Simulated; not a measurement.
## How little is enough? Convergence of the optics of GaN

Which mesh, basis and number of bands does the spectrum of GaN need?

Method: DFT, PBE, plane-wave PAW, default files, scalar-relativistic, independent-particle optical response without local fields.

The database entry behind the starting cell differs from later determinations by our own check (about 0.3 % short, ideal inner coordinate), so it need not match the best structure at ambient conditions.

**1. Starting point**

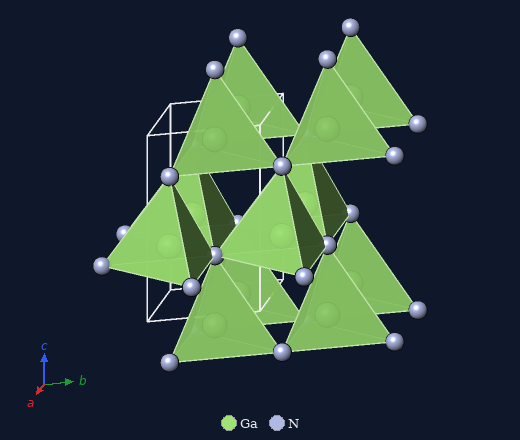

The cell as given, slightly off an axis (gallium green, nitrogen light blue). 2×2×1 cells are drawn. Some periodic images of atoms are drawn too.

**2. Ground state and bands**

First the ground state: is it a metal or has it a gap?

input.yaml

```yaml
crystal:
  lattice:
    - [3.18, 0.0, 0.0]
    - [-1.59, 2.753960784, 0.0]
    - [0.0, 0.0, 5.166]
  atoms:
    - { symbol: Ga, position: [0.6666666667, 0.3333333333, 0.5] }
    - { symbol: Ga, position: [0.3333333333, 0.6666666667, 0.0] }
    - { symbol: "N", position: [0.6666666667, 0.3333333333, 0.875] }
    - { symbol: "N", position: [0.3333333333, 0.6666666667, 0.375] }
kpoints:
  mp_grid: { grid: [8, 8, 5] }
  band_path:
    path:
      - [[0.0, 0.0, 0.0], [0.5, 0.0, 0.0], [0.33333333, 0.33333333, 0.0], [0.0, 0.0, 0.0], [0.0, 0.0, 0.5], [0.5, 0.0, 0.5], [0.33333333, 0.33333333, 0.5], [0.0, 0.0, 0.5]]
      - [[0.5, 0.0, 0.5], [0.5, 0.0, 0.0]]
      - [[0.33333333, 0.33333333, 0.0], [0.33333333, 0.33333333, 0.5]]
    npoints: 5
scf:
  occupations: { method: fermi_dirac, width: 0.05 }
  n_extra_bands: 8
hamiltonian:
  xc: pbe
  pseudopotentials: { kind: paw }
output:
  forces: true
  stress: true
  populations: true
  write_bands: true
```

Started as:

```
$ dft run input.yaml --threads 4 --pin off --max-ram 8192MiB --backend cpu --events-out ev --progress --plain --runs-dir out
```

The program printed:

```text
[...]
Crystal: 4 atoms, lattice volume = 45.242 Å³
Basis set: ecut = 420 eV, 881 PW (Γ), exchange–correlation on 48×48×72 points (8 copies of the dense FFT grid, shifted against one another)
Bands: 26, of which v1, the nominal top of the filled ones, is band 18 counted from 1 (17 counted from 0)
[...]
Space group: P63mc (ITA 186), of the structure as read, at distance tolerance 3.6e-5 Å
k-points: 30 of 320 (time reversal used)
[...]
preconditioner: auto → Resta (q_TF=auto, 2.626 Å⁻¹)  ε∞=4.1  [insulator: Δε(μ)=1.958 eV  Ē_g=18.869 eV  σ=0.050 eV  W_gap=1.00  n_scr=22 (ndim 8)  ℏωp=33.1 eV  f_vac=0.008  D(μ)=0.00/eV (n_scr^D=0)  ε∞_Penn≈4.1]
[...]
SCF 1 converged in 6 iterations: F = -8335.796004 eV  dr2 = 1.32e-8
[...]
SCF converged after 6 iterations
Free energy (F): -8335.796004 eV
[...]
Fermi energy:    10.864224 eV
[...]
```

Wall time 1.7 s (4 threads of Arm Neoverse V1, shared host); peak memory 0.37 GiB.

There is a gap, 1.96 eV on the path, so no carriers' term is needed. The cell is left with a pressure of 7.3 GPa and forces up to 0.14 eV/Å, as it stands unrelaxed at this level.

**3. Spectrum**

With the density converged, the vertical transitions are summed over the zone.

input.yaml, the sections that differ from step 2:

```yaml
kpoints:
  mp_grid: { grid: [8, 8, 5] }
scf:
  occupations: { method: fixed }
output:
  optics:
    e_range: [0, 15]
    de: 0.05
    sigma: 0.15
    nscf_kmesh: { grid: [12, 12, 7] }
    bands: { spectra_wanted_up_to: 15 }
# crystal, hamiltonian: as in step 2
```

The program printed:

```text
[...]
Crystal: 4 atoms, lattice volume = 45.242 Å³
Basis set: ecut = 420 eV, 881 PW (Γ)
Bands: 22, of which v1, the nominal top of the filled ones, is band 18 counted from 1 (17 counted from 0)
[...]
k-points: 30 of 320 (time reversal used)
[...]
SCF 1 converged in 9 iterations: F = -8335.795994 eV  dr2 = 2.37e-12
[...]
SCF converged after 9 iterations
Free energy (F): -8335.795994 eV
[...]
Fermi energy:    9.852163 eV
[...]
(head of the table of spectra)
# eps_inf(xx yy zz) = 5.880902 5.880902 5.998217
# eps_inf_bands = all
# eps_inf_summed_bands(xx yy zz) = 5.759668 5.759668 5.873322
# eps_inf_completed(xx yy zz) = 5.880902 5.880902 5.998217
# k_sum = mesh_cells
# eps2_relative_error = 0.0010
# eps_inf_relative_error = 0.0039
# f_sum_n_eff(xx yy zz) = 14.716562 14.716562 14.592009 of n_electrons = 36.000000
# f_sum_n_eff_momentum_only(xx yy zz) = 14.000918 14.000918 13.895157
# n_bands = 37
# n_bands_set_by = photon_energy
# valid_up_to_ev = 23.421505
# evaluated_top_ev = 45.050000
# all_electron_strengths = true
# band_completion = completed
# lanczos_steps = 7
# wanted_up_to_ev = 15.000000
# change_inside_cells = 0.0003 (estimated)
```

It took 22 s on 4 threads; peak memory 0.85 GiB; 86 s of CPU time.

The Im ε has structure finer than the step of the table below, so its rows give means over 0.5 eV, whole bins alone (the curve runs from 0 to 15 eV). Peaks (eV: height): E ∥ x or y 6.60: 8.10, 7.90: 8.84, 9.05: 7.20, 11.00: 7.29; E ∥ z 5.90: 9.44, 7.85: 8.44, 9.75: 6.33, 10.75: 10.5, 11.50: 8.95.

Im ε against photon energy; means over each step:

| photon energy (eV) | E ∥ x or y | E ∥ z |
| --- | --- | --- |
| 1.5 | 5.9e-4 | 1.5e-4 |
| 2.0 | 0.365 | 0.289 |
| 2.5 | 1.06 | 1.09 |
| 3.0 | 1.28 | 1.39 |
| 3.5 | 1.40 | 1.57 |
| 4.0 | 1.52 | 1.73 |
| 4.5 | 1.72 | 1.95 |
| 5.0 | 2.23 | 2.34 |
| 5.5 | 4.77 | 4.33 |
| 6.0 | 6.04 | 9.00 |
| 6.5 | 7.30 | 7.82 |
| 7.0 | 6.65 | 7.12 |
| 7.5 | 6.65 | 7.16 |
| 8.0 | 8.48 | 7.34 |
| 8.5 | 5.75 | 4.09 |
| 9.0 | 6.64 | 3.88 |
| 9.5 | 6.33 | 5.53 |
| 10.0 | 4.99 | 4.77 |
| 10.5 | 4.64 | 6.47 |
| 11.0 | 6.94 | 8.59 |
| 11.5 | 6.81 | 8.27 |
| 12.0 | 5.09 | 4.48 |
| 12.5 | 3.38 | 2.58 |
| 13.0 | 2.28 | 1.94 |
| 13.5 | 1.97 | 1.76 |
| 14.0 | 1.86 | 1.65 |
| 14.5 | 1.52 | 1.60 |

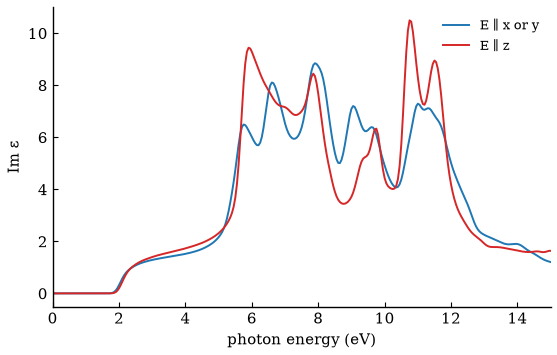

Im ε against photon energy.

**4. K-mesh of the sum at mesh points**

A plain sum over mesh points converges slowly, because sharp features of the joint density of states are sampled at few places.

Changes to input.yaml since step 3:

```diff
@@ -22,3 +22,4 @@
     sigma: 0.15
-    nscf_kmesh: { grid: [12, 12, 7] }
+    nscf_kmesh: { grid: [5, 5, 3] }
+    kdotp_interpolation: "off"
     bands: { spectra_wanted_up_to: 15 }
```

The other runs of the series differ from it in this setting alone.

| k-mesh of the sum at mesh points | electronic dielectric constant ε∞, mean over x, y and z (by symmetry where fewer were run) | against the last (%) | curve against the last (%) | time | memory (GiB) |
| --- | --- | --- | --- | --- | --- |
| 5×5×3 | 6.885 | +16.30 | 59.0 | 2.7 s | 0.34 |
| 7×7×4 | 6.163 | +4.10 | 34.4 | 3.6 s | 0.36 |
| 9×9×5 | 5.998 | +1.32 | 21.7 | 4.5 s | 0.39 |
| 12×12×7 | 5.935 | +0.25 | 13.3 | 7.4 s | 0.47 |
| 16×16×9 | 5.922 | +0.04 | 9.1 | 13 s | 0.63 |
| 21×21×12 | 5.92 | +0.00 | 0.0 | 26 s | 1 |

The curve's departure is the area between Im ε of a run and of the last, over the area under the last, as far as both reach. Times are for 4 threads of Arm Neoverse V1, shared host.

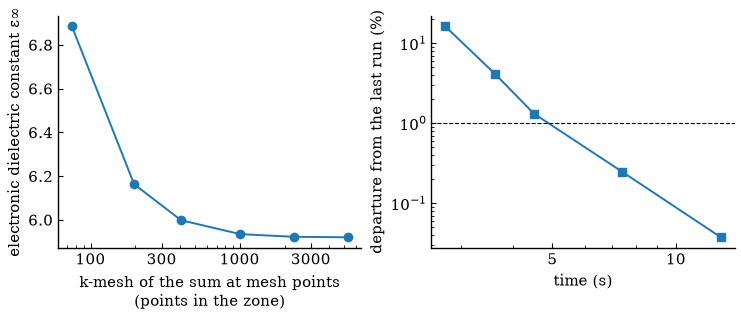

The result against the k-mesh of the sum at mesh points, and its departure from the last run against time; the dashed line marks 1 %.

The Im ε, E ∥ x or y has structure finer than the step of the table below, so its rows give means over 0.5 eV, whole bins alone (the curve runs from 0 to 15 eV). Peaks (eV: height): 5×5×3 1.95: 12.1, 5.30: 13.0, 5.65: 12.4, 6.55: 13.2, 7.55: 19.6, 8.95: 9.61, 10.80: 13.7; 12×12×7 3.95: 2.61, 4.85: 3.49, 5.95: 7.23, 7.10: 7.86, 8.00: 9.29, 8.75: 7.63, 11.60: 7.31; 21×21×12 5.75: 6.54, 6.65: 8.33, 7.85: 9.18, 8.95: 7.53, 9.70: 6.91, 10.95: 7.37.

The runs together, line E ∥ x or y. Im ε, E ∥ x or y against photon energy; means over each step:

| photon energy (eV) | 5×5×3 | 12×12×7 | 21×21×12 |
| --- | --- | --- | --- |
| 1.0 | 0 | 0 | 0 |
| 1.5 | 0.153 | 0.0114 | 0.00217 |
| 2.0 | 6.30 | 0.471 | 0.345 |
| 2.5 | 0.0263 | 1.09 | 1.05 |
| 3.0 | 0 | 1.39 | 1.26 |
| 3.5 | 0.213 | 1.03 | 1.42 |
| 4.0 | 4.98 | 1.94 | 1.59 |
| 4.5 | 0.791 | 1.31 | 1.77 |
| 5.0 | 2.85 | 2.53 | 2.19 |
| 5.5 | 9.97 | 4.37 | 4.73 |
| 6.0 | 3.97 | 6.51 | 5.99 |
| 6.5 | 7.20 | 7.01 | 7.45 |
| 7.0 | 3.22 | 7.11 | 6.58 |
| 7.5 | 15.9 | 6.18 | 6.56 |
| 8.0 | 5.20 | 8.50 | 8.61 |
| 8.5 | 3.03 | 6.06 | 5.51 |
| 9.0 | 7.39 | 6.77 | 6.89 |
| 9.5 | 5.55 | 5.74 | 6.24 |
| 10.0 | 2.73 | 4.87 | 5.05 |
| 10.5 | 5.11 | 5.27 | 4.55 |
| 11.0 | 9.10 | 6.64 | 6.97 |
| 11.5 | 4.57 | 7.01 | 6.81 |
| 12.0 | 6.10 | 4.90 | 5.09 |
| 12.5 | 4.36 | 3.32 | 3.39 |
| 13.0 | 2.53 | 2.40 | 2.24 |
| 13.5 | 1.97 | 1.96 | 1.99 |
| 14.0 | 1.39 | 1.80 | 1.87 |
| 14.5 | 1.38 | 1.56 | 1.49 |

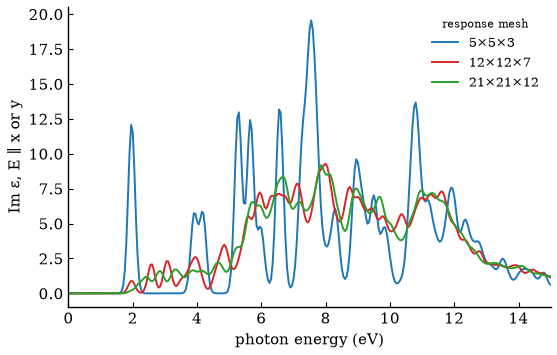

Im ε, E ∥ x or y against photon energy.

From 12×12×7 on, the result stays within 1 % of the last run, at 28 % of its time. The curve still moves by 9 % between the last two runs.

**5. K-mesh with k·p interpolation**

Interpolation inside the mesh's cells should converge on much coarser meshes.

Changes to input.yaml since step 4:

```diff
@@ -22,4 +22,3 @@
     sigma: 0.15
-    nscf_kmesh: { grid: [5, 5, 3] }
-    kdotp_interpolation: "off"
+    nscf_kmesh: { grid: [6, 6, 3] }
     bands: { spectra_wanted_up_to: 15 }
```

The other runs of the series differ from it in this setting alone.

| k-mesh with k·p interpolation | electronic dielectric constant ε∞, mean over x, y and z (by symmetry where fewer were run) | against the last (%) | main peak (eV) | curve against the last (%) | time | memory (GiB) |
| --- | --- | --- | --- | --- | --- | --- |
| 6×6×3 | 5.919 | -0.02 | 7.91 | 0.1 | 12 s | 0.5 |
| 6×6×4 | 5.919 | -0.01 | 7.91 | 0.1 | 15 s | 0.52 |
| 9×9×5 | 5.919 | -0.01 | 7.91 | 0.0 | 35 s | 0.69 |
| 12×12×7 | 5.92 | +0.00 | 7.91 | 0.1 | 22 s | 0.85 |
| 18×18×9 | 5.92 | +0.00 | 7.91 | 0.0 | 50 s | 1.4 |

Times are for 4 threads of Arm Neoverse V1, shared host.

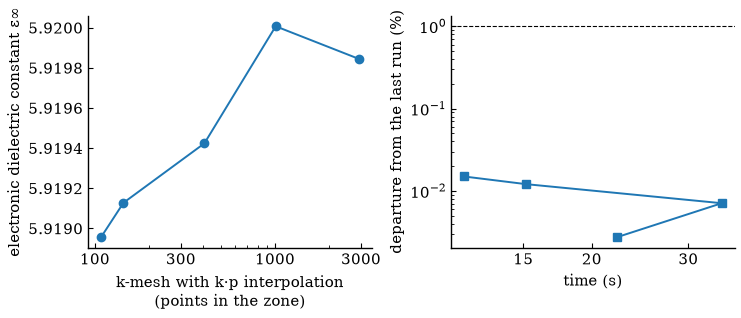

The result against the k-mesh with k·p interpolation, and its departure from the last run against time; the dashed line marks 1 %.

The Im ε, E ∥ x or y has structure finer than the step of the table below, so its rows give means over 0.5 eV, whole bins alone (the curve runs from 0 to 15 eV). Peaks (eV: height): 6×6×3 6.60: 8.10, 7.90: 8.84, 9.05: 7.21, 11.00: 7.29; 9×9×5 = 18×18×9 6.60: 8.11, 7.90: 8.86, 9.05: 7.21, 11.00: 7.29.

The runs together, line E ∥ x or y. Table of Im ε, E ∥ x or y by photon energy; means over each step:

| photon energy (eV) | 6×6×3 | 9×9×5 = 18×18×9 |
| --- | --- | --- |
| 1.5 | 5.7e-4 | 5.7e-4 |
| 2.0 | 0.365 | 0.365 |
| 2.5 | 1.06 | 1.06 |
| 3.0 | 1.28 | 1.28 |
| 3.5 | 1.40 | 1.40 |
| 4.0 | 1.52 | 1.52 |
| 4.5 | 1.72 | 1.72 |
| 5.0 | 2.22 | 2.23 |
| 5.5 | 4.77 | 4.77 |
| 6.0 | 6.04 | 6.04 |
| 6.5 | 7.30 | 7.31 |
| 7.0 | 6.65 | 6.65 |
| 7.5 | 6.65 | 6.64 |
| 8.0 | 8.48 | 8.48 |
| 8.5 | 5.75 | 5.75 |
| 9.0 | 6.64 | 6.65 |
| 9.5 | 6.32 | 6.32 |
| 10.0 | 4.98 | 4.99 |
| 10.5 | 4.64 | 4.64 |
| 11.0 | 6.94 | 6.94 |
| 11.5 | 6.81 | 6.81 |
| 12.0 | 5.09 | 5.09 |
| 12.5 | 3.38 | 3.38 |
| 13.0 | 2.28 | 2.28 |
| 13.5 | 1.97 | 1.97 |
| 14.0 | 1.86 | 1.86 |
| 14.5 | 1.52 | 1.52 |

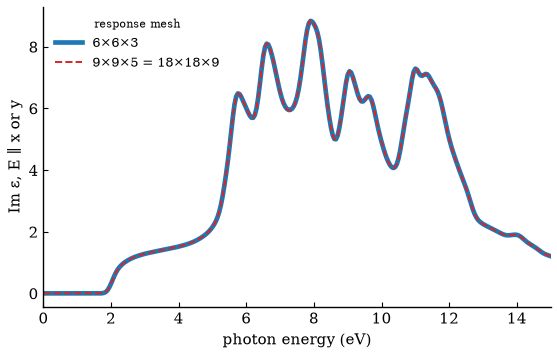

Im ε, E ∥ x or y against photon energy.

Even the cheapest run, 6×6×3, lies within 1 % of the last. The whole curve is within 5 % from 6×6×3 on.

**6. Number of bands**

Each empty band adds transitions at higher energy and a little to the static response.

Changes to input.yaml since step 5:

```diff
@@ -22,3 +22,3 @@
     sigma: 0.15
-    nscf_kmesh: { grid: [6, 6, 3] }
-    bands: { spectra_wanted_up_to: 15 }
+    nscf_kmesh: { grid: [12, 12, 7] }
+    bands: { spectra_wanted_up_to: 6 }
```

The other runs of the series differ from it in this setting alone.

| number of bands | ε∞ from the summed bands alone | against the last (%) | time | memory (GiB) |
| --- | --- | --- | --- | --- |
| 26 bands | 5.607 | -4.53 | 17 s | 0.71 |
| 31 bands | 5.746 | -2.18 | 20 s | 0.82 |
| 37 bands | 5.798 | -1.29 | 22 s | 0.85 |
| 51 bands | 5.841 | -0.55 | 30 s | 0.95 |
| 71 bands | 5.873 | +0.00 | 44 s | 1.1 |

Times are for 4 threads of Arm Neoverse V1, shared host.

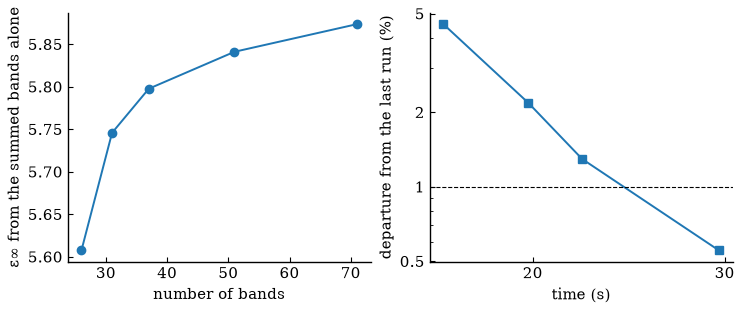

The result against the number of bands, and its departure from the last run against time; the dashed line marks 1 %.

The Im ε, E ∥ x or y has structure finer than the step of the table below, so its rows give means over 0.5 eV, whole bins alone (the curve runs from 0 to 8 eV). Peaks (eV: height): 26 bands 6.60: 8.10; 37 bands 6.60: 8.10; 71 bands 6.60: 8.10.

The runs together, line E ∥ x or y. Im ε, E ∥ x or y against photon energy; means over each step:

| photon energy (eV) | 26 bands | 37 bands | 71 bands |
| --- | --- | --- | --- |
| 1.5 | 5.8e-4 | 5.9e-4 | 5.7e-4 |
| 2.0 | 0.364 | 0.365 | 0.365 |
| 2.5 | 1.06 | 1.06 | 1.06 |
| 3.0 | 1.28 | 1.28 | 1.28 |
| 3.5 | 1.40 | 1.40 | 1.40 |
| 4.0 | 1.52 | 1.52 | 1.52 |
| 4.5 | 1.72 | 1.72 | 1.72 |
| 5.0 | 2.23 | 2.23 | 2.23 |
| 5.5 | 4.77 | 4.77 | 4.77 |
| 6.0 | 6.04 | 6.04 | 6.04 |
| 6.5 | 7.30 | 7.30 | 7.30 |
| 7.0 | 6.65 | 6.65 | 6.65 |
| 7.5 | 6.65 | 6.65 | 6.65 |

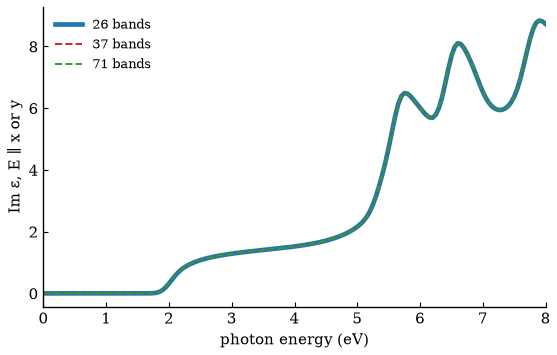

Im ε, E ∥ x or y, plotted against photon energy.

From 51 bands on, the result stays within 1 % of the last run, at 68 % of its time. With the program's estimate for the higher bands added, the runs give 5.920 to 5.921, so the estimate removes most of this error.

**7. Basis size**

The basis has to describe filled and empty states alike.

Changes to input.yaml since step 6:

```diff
@@ -17,2 +17,4 @@
   pseudopotentials: { kind: paw }
+basis:
+  ecutwfc: 230.0
 output:
@@ -23,2 +25,2 @@
     nscf_kmesh: { grid: [12, 12, 7] }
-    bands: { spectra_wanted_up_to: 6 }
+    bands: { spectra_wanted_up_to: 15 }
```

The other runs of the series differ from it in this setting alone.

| basis size | electronic dielectric constant ε∞, mean over x, y and z (by symmetry where fewer were run) | against the last (%) | main peak (eV) | curve against the last (%) | time | memory (GiB) |
| --- | --- | --- | --- | --- | --- | --- |
| 230 eV | 6.295 | +6.36 | 7.91 | 9.2 | 16 s | 0.77 |
| 290 eV | 5.915 | -0.06 | 7.91 | 1.1 | 18 s | 0.81 |
| 360 eV | 5.927 | +0.14 | 7.91 | 0.2 | 20 s | 0.83 |
| 420 eV | 5.92 | +0.02 | 7.91 | 0.0 | 22 s | 0.85 |
| 520 eV | 5.919 | -0.00 | 7.91 | 0.0 | 26 s | 0.92 |
| 670 eV | 5.919 | +0.00 | 7.91 | 0.0 | 32 s | 1 |

Times are for 4 threads of Arm Neoverse V1, shared host.

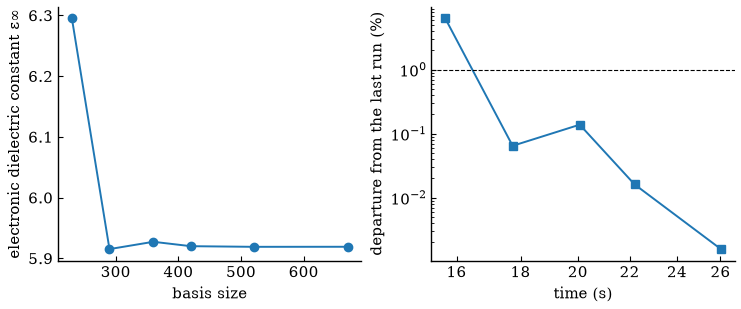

The result against the basis size, and its departure from the last run against time; the dashed line marks 1 %.

From 290 eV on, the result stays within 1 % of the last run, at 56 % of its time. The whole curve is within 5 % from 290 eV on.

**8. K-mesh of the static perturbation run**

This series holds local fields and the functional's kernel, unlike the sums above. Perturbation theory needs no empty bands, but the field response converges with the mesh more slowly than the energy.

input.yaml, the sections that differ from step 7:

```yaml
kpoints:
  mp_grid: { grid: [5, 5, 3] }
dielectric:
  field_mesh: kpoints
# crystal, scf, hamiltonian: as in step 7
# basis: removed
# output: removed
```

The other runs of the series differ from it in this setting alone.

| k-mesh of the static perturbation run | electronic dielectric constant ε∞, mean over x, y and z (by symmetry where fewer were run) | against the last (%) | time | memory (GiB) |
| --- | --- | --- | --- | --- |
| 5×5×3 | 5.588 | -3.31 | 4 s | 0.38 |
| 6×6×3 | 5.651 | -2.22 | 5.5 s | 0.41 |
| 8×8×5 | 5.752 | -0.47 | 15 s | 0.61 |
| 11×11×6 | 5.78 | +0.00 | 31 s | 0.98 |

Times are for 4 threads of Arm Neoverse V1, shared host.

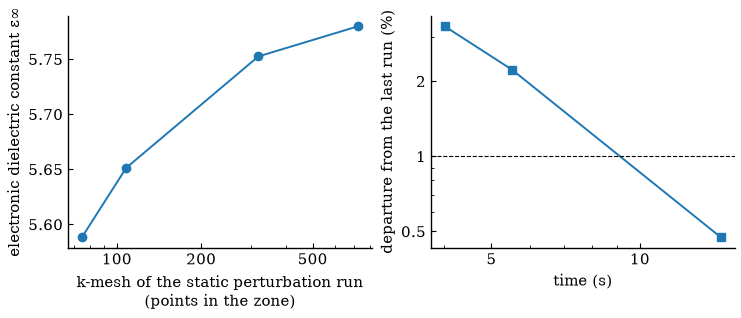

The result against the k-mesh of the static perturbation run, and its departure from the last run against time; the dashed line marks 1 %.

From 8×8×5 on, the result stays within 1 % of the last run, at 48 % of its time.

**9. Results**

* k-mesh of the sum at mesh points: 12×12×7 (5.935, 7.4 s)
* k-mesh with k·p interpolation: 6×6×3 (5.919, 12 s)
* number of bands: 51 bands (5.841, 30 s)
* basis size: 290 eV (5.915, 18 s)
* k-mesh of the static perturbation run: 8×8×5 (5.752, 15 s)

Settings that hold the static response within 1 %: k-mesh of the sum at mesh points: 12×12×7; basis size: 290 eV; number of bands (summed bands alone): 51 bands; k-mesh of the static perturbation run: 8×8×5; k-mesh with k·p interpolation: 6×6×3. The static response is most sensitive to the k-mesh of the sum at mesh points, where the cheapest run is off by 16.3 %. For the whole curve within 5 %: k-mesh with k·p interpolation: 6×6×3; basis size: 290 eV. Converging each setting alone doesn't prove that they hold together. Convergence concerns the numerics only. In the base spectrum excitons and phonon-assisted transitions are missing, and so are local fields; PBE gaps are as a rule too small, which pulls the onset down and ε∞ up. In the base run ε includes the program's bounded estimate of what the bands above those summed add.

[Logs are printed without paths, hosts, clocks, repeated set-up lines and the standing remarks that a program may print on its own settings, such as how far it seeks lower states.]

[Hosts, paths, dates, database ids (printed as entryN), source tags and the programs' standing remarks are cut or masked in the printed files.]
